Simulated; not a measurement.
# MgH2 (Pbcn): Mg_i (6-fold void), q = +1, part 2 of 2

Wanted: the geometry of Mg_i (6-fold void) at charge +1 in MgH2 (Pbcn), and the states that it brings. We take a cell of 96 host atoms with 1 Mg put in.

Plane-wave PAW DFT, PBEsol; relaxation and single points of a defect supercell at fixed charge in a uniform background.

So far: Starting point; Geometry, PBEsol.

## (3) Single point

Level of this step: plane-wave PAW DFT, PBEsol; single point of a charged defect supercell on the structure relaxed with PBEsol.

Defect states can disperse in a cell of this size, so the energy is taken again at a 2×2×2 shifted mesh, on the relaxed structure. This run also reports how far each state near the gap is spread, and the spin density at the nuclei.

The sampling is now a 2×2×2 shifted mesh.

Contents of qp1_M1.point/input.yaml:

```yaml
crystal:
  checkpoint: "../qp1_M1.relax.run"
  host: checkpoint
total_charge: 1
basis:
  ecutwfc: 420
  xc_grid: 2
hamiltonian:
  xc: pbesol
kpoints:
  mp_grid: { grid: [2, 2, 2], shift: [0.5, 0.5, 0.5] }
magnetization:
  spin_polarized: true
  initial_magnetization: 1
  spin_locking: { lock_magnetization: hard }
scf:
  occupations: { method: fermi_dirac, width: 0.01 }
  max_iter: 80
output:
  forces: true
  eigenvalues: true
  charged_corrections:
    epsilon: [4.23, 4.33, 4.34]
    static_epsilon: [11.82, 11.4, 11.83]
    defect_position: [0.255245, 0.312517, 0.117959]
  eigenstates: { localisation: true }
  populations: true
  efg: {}
checkpoint:
  read: "../qp1_M1.relax.run"
  write: "../qp1_M1.point.run"
  compress: false
  write_wavefunctions: false
  write_every: 100000
```

Command:

```
dft run input.yaml --threads 4 --pin off --max-ram 7536MiB --backend cpu --events-out ev --progress --plain --runs-dir out
```

Numbers of over 12 decimals in the logs are rounded to 6 here.

The program printed:

```text
[...]
crystal.checkpoint: the structure is that of <dir>, a `relax` run, at its step 5: its result, under pbesol at a charge of 1 e; 97 atoms read, 0 with a starting moment; crystal.structure_sha256 for this input is
[...]
Crystal: 97 atoms, lattice volume = 945.341 Å³
Basis set: ecut = 420 eV, 18469 PW (Γ), exchange–correlation on 120×150×144 points (8 copies of the dense FFT grid, shifted against one another)
Bands: 294, of which v1, the nominal top of the filled ones, is band 197 counted from 1 (196 counted from 0)
Symmetry: 1 space group operations
[...]
k-points: 4 of 8 (time reversal used)
[...]
Stability of the state it starts from, as read at its close in the collinear treatment: not read negative (Ritz values of 1 − χ₀K, real part plus size of imaginary part, from 1.1 to 1.3, by its mixing steps under no symmetry); [...]
Starting moments: Σ|m| = 1 μB on 97 of 97 sites; this step starts from the density that it was given
[...]
iter 1 solved again at ethr=1.39e-6 eV; its pass at ethr=3.10e-3 eV (dr2=5.47e-3 eV) is discarded
[...]
SCF iter   7: F=-64119.310308 eV  HF=-64119.310308 eV  |F-HF|=2.47e-10  |Δ(HF+E_count)|=   3.94e-9  Δρ=9.46e-8 (↑9.46e-8 ↓9.35e-8)  dr2=7.16e-10  dr2_m=2.16e-11  M=1.000 μB ∫|m|=1.078 μB  ethr=1.90e-12  ⟨swp⟩=2.0  Hψ=3956  notcnv=0
SCF 1 converged in 7 iterations: F = -64119.310308 eV  dr2 = 7.16e-10
[...]
SCF converged after 7 iterations
[...]
Magnetization: 1.0000 μB (197.0000 up, 196.0000 down)
Absolute magnetization: 1.0779 μB (∫|ρ↑−ρ↓|, with the PAW one-centre terms)
[...]
Per-site moments (μB) at R_I (Å): [(0.00752754, 0.773018), (0.00607485, 0.740267), (0.00115245, 0.769172), [... 94 left out ...]
Free energy (F): -64119.310308 eV
[...]
Internal energy: -64119.310282 eV  (E = F + TS)
E sigma→0 (E₀):  -64119.310295 eV
Entropy (-TS):   -0.000026 eV (-0.000 meV/atom)
Fermi energy:    6.150321 (↑ 6.214687, ↓ 4.219210) eV
[...]
--- Forces (eV/Å), atoms counted from 1 ---
  atom   1  Mg     0.01225376    -0.02709873     0.03070838
  atom   2  Mg    -0.01883321    -0.03690956    -0.01110753
  [... 2 atoms left out ...]
  atom   5  H     -0.00354820    -0.00585322     0.00206168
  atom   6  H     -0.00760748    -0.00933916    -0.01674176
  [... 1 atom left out ...]
  atom   8  H     -0.01455510    -0.01785704     0.01315408
  [... 1 atom left out ...]
  atom  10  H      0.00771992     0.00539417    -0.00875182
  atom  11  H     -0.01585200     0.00235950    -0.00083815
  [... 1 atom left out ...]
  atom  13  Mg    -0.01407749    -0.03177910    -0.04158279
  [... 5 atoms left out ...]
  atom  19  H      0.03563096    -0.01023013     0.04012250
  [... 30 atoms left out ...]
  atom  50  Mg     0.00383210    -0.02851066    -0.01407000
  [... 46 atoms left out ...]
  atom  97  Mg     0.01451666    -0.03118011     0.01049896
  max |Σ_I F_I| component: 2.42e-6 eV/Å
--- PAW observables at the nuclei: V_zz in 10²¹ V/m², potentials from the cell's mean, atoms counted from 1 ---
  [... 2 lines on atoms farther from the defect left out ...]
  atom   2  Mg V_zz =    -1.111557   η = 0.2446   by run symmetry: allowed
            electrostatic potential = -1097.163889 V   contact ρ = 7763.756762 e/Å³   contact ρ_s (e/Å³): all electrons +0.647170, valence +0.648531
  [... 4 lines on atoms farther from the defect left out ...]
  atom   5  H  V_zz =    -0.185154   η = 0.5455   by run symmetry: allowed
[...]
atom   6  H  V_zz =    -0.292801   η = 0.3592   by run symmetry: allowed
[...]
atom   8  H  V_zz =    -0.177944   η = 0.5928   by run symmetry: allowed
[...]
atom  10  H  V_zz =    -0.411192   η = 0.8499   by run symmetry: allowed
[...]
atom  11  H  V_zz =    -0.415289   η = 0.8574   by run symmetry: allowed
[...]
atom  13  Mg V_zz =    +0.656322   η = 0.3009   by run symmetry: allowed
[...]
atom  19  H  V_zz =    -0.304486   η = 0.4379   by run symmetry: allowed
[...]
atom  50  Mg V_zz =    -1.229683   η = 0.4176   by run symmetry: allowed
[...]
atom  97  Mg V_zz =    +0.424986   η = 0.8495   by run symmetry: allowed
[...]
F Makov-Payne    = n/a  (the rows are of the electrons' constant alone; dft place-levels tells what screens the charge)
[...]
--- Band table (eV; the first three rows and the last of 8) ---
[...]
[... further k-points left out ...]
--- Löwdin populations: 97 sites ---
  site symbol       q [e]    m [muB]
     0     Mg      8.6268     0.0560
     1     Mg      8.6328     0.0448
  [... 2 atoms left out ...]
     4      H      1.6435    -0.0019
     5      H      1.6528    -0.0026
  [... 1 atom left out ...]
     7      H      1.6437    -0.0019
  [... 1 atom left out ...]
     9      H      1.6533    -0.0008
    10      H      1.6529    -0.0008
  [... 1 atom left out ...]
    12     Mg      8.6268     0.0559
  [... 5 atoms left out ...]
    18      H      1.6522    -0.0027
  [... 30 atoms left out ...]
    49     Mg      8.6351     0.0451
  [... 46 atoms left out ...]
    96     Mg      8.6459     0.0050
  spilling = 0.008249 (of n_electrons = 393.000000)
```

Wall time 2.9 min (4 threads of Arm Neoverse V1, shared host); peak memory 5.2 GiB.

Reading the cycles: dr2 is the Hartree energy of the density residual (eV), the measure of convergence; HF is the Harris–Foulkes estimate of the energy, which meets the free energy F at convergence.

Under PBEsol at a 2×2×2 shifted mesh the largest force component on this structure is 0.05 eV/Å.

From eigenstates.tsv, first k-point; energies on the run's zero. The participation number counts the atoms that a state is spread over, of 97; bands count from 0.

```tsv
spin	band	energy (eV)	occupation	participation	largest share on	share
down	190	2.011	1.00	50.8	H92	0.04
down	191	2.096	1.00	40.7	H84	0.06
down	192	2.122	1.00	52.9	H93	0.05
down	193	2.176	1.00	41.2	H46	0.05
down	194	2.236	1.00	50.3	H31	0.04
down	195	2.263	1.00	55.3	H90	0.04
down	196	6.165	0.00	75.8	Mg2	0.03
down	197	6.348	0.00	70.8	H10	0.04
down	198	6.573	0.00	87.9	H8	0.02
down	199	6.593	0.00	71.4	Mg50	0.04
down	200	6.812	0.00	81.7	H19	0.03
up	191	2.086	1.00	39.9	H69	0.06
up	192	2.110	1.00	52.2	H93	0.05
up	193	2.167	1.00	40.6	H46	0.05
up	194	2.225	1.00	50.7	H31	0.04
up	195	2.253	1.00	55.4	H90	0.04
up	196	6.065	1.00	67.5	H6	0.03
up	197	6.299	0.00	71.0	H10	0.04
up	198	6.489	0.00	77.7	Mg2	0.03
up	199	6.533	0.00	75.2	H19	0.03
up	200	6.763	0.00	78.9	H19	0.03
up	201	6.781	0.00	87.0	H32	0.02
```

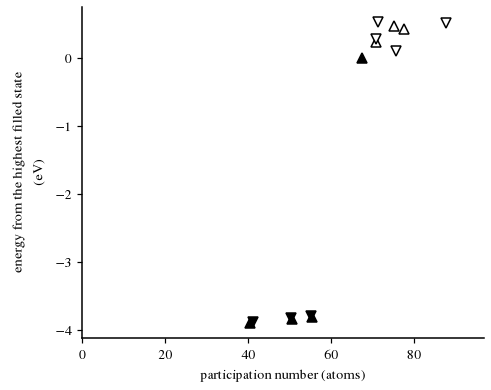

States next to the filling edge at the first k-point: energy against spread. Filled marks are occupied, open marks empty; triangles up and down are the spins.

Under PBEsol at the first k-point of a 2×2×2 shifted mesh, the highest filled state is spin up, spread over 67 of 97 atoms, and the lowest empty one, 0.10 eV above it, is spin down, spread over 76 of 97 atoms.

Löwdin populations of the atoms near the centre, and their excess over far atoms of the same element, which can also hold differences between inequivalent host sites (the log counts sites from 0):

```tsv
atom	distance from the centre (Å)	electrons	excess
Mg97	0.12	8.646	0.069
H8	1.84	1.644	-0.022
H5	1.84	1.643	-0.022
H19	1.84	1.652	-0.014
H11	1.95	1.653	-0.013
H10	1.96	1.653	-0.013
H6	2.00	1.653	-0.013
Mg50	2.66	8.635	0.058
```

The atoms' spheres hold 0.14 of the 1 μB, none over 0.01 μB.

Isotropic hyperfine couplings from the contact spin densities (Fermi contact term with core polarisation, no dipolar part), the largest:

```tsv
atom	isotope	distance from the centre (Å)	contact spin density (e/Å³)	A (MHz)
Mg13	25Mg	2.81	0.767	-31.1
Mg1	25Mg	2.93	0.766	-31.1
Mg2	25Mg	2.74	0.647	-26.3
Mg50	25Mg	2.66	0.647	-26.3
Mg4	25Mg	3.75	0.304	-12.3
Mg64	25Mg	3.59	0.289	-11.7
H6	1H	2.00	-0.0172	-11.4
Mg63	25Mg	6.98	0.278	-11.3
H19	1H	1.84	-0.0170	-11.3
Mg15	25Mg	5.39	0.272	-11.0
```

From the caveats of place-levels on the PBEsol run of this state at a 2×2×2 shifted mesh, each cut to its opening words:

- charge +1 (1 μB): it parts from the run at its places by a charge that spreads by about 3.3 Å along one vector (1.6 Å or more is wide), by its potential at epsilon [4.23, 4.33, [...]

## (4) What came out

| Quantity | Value |
| --- | --- |
| charge | +1 |
| total moment | 1.00 μB, locked in the input |
| energy gained in the first finished relaxation of this state as set up | 3.62 eV, from the start as set up |
| largest displacement from the places given at the start | 0.46 Å |
| neighbours of Mg97 | H 1.89, H 1.89, H 1.90, H 1.90, H 1.92, H 1.93 Å |
| highest filled state at the first k-point | spin up, spread over 67 of 97 atoms |
| lowest empty state at the first k-point | 0.10 eV above it, spin down, spread over 76 of 97 atoms |

**Reading.** At charge +1 the cell relaxes by 3.62 eV from its start (a figure that depends in part on that start) in its first finished relaxation; after the last one (PBEsol) atoms stand up to 0.46 Å from the places given at the start; at the first k-point the highest filled state is spread over 67 of 97 atoms and the lowest empty one lies 0.10 eV above it. place-levels (PBEsol) holds charge +1 at 1 μB, and puts (+2/+1) at 3.15 eV (no change of the lowest state) and (+1/0) at 2.65 eV (no change of the lowest state) above the valence top, with a gap of 3.40 eV. The energy fell by 3.623 eV from the randomly displaced start; against the sites as typed, Mg50 ends farthest off, by 0.46 Å, once the mean shift is taken out. Against a neutral run at the same places, place-levels reads the difference in charge as wide (3.28 Å where it is widest against the cell, wide from 1.55 Å); the carrier so read can be that of either run. Under PBEsol the spin or a carrier reads as spread out; as far as it is, those hyperfine couplings shrink as the cell grows and aren't those of a centre alone. What this leaves open: the images are only 9.0 Å apart; PBEsol makes the gap too small and tends to spread out bound carriers.

[Logs are printed without paths, hosts, clocks, repeated set-up lines and the standing remarks that a program may print on its own settings, such as how far it seeks lower states.]

[Hosts, paths, dates, database ids (printed as entryN), source tags and the programs' standing remarks are cut or masked in the printed files.]

[A defect's name tells the site on which it was built; relaxed atoms can leave that site.]

[For some hosts the program warned that the k-mesh of the response run may be too coarse for force constants and the static dielectric constant; such warnings are not shown here.]
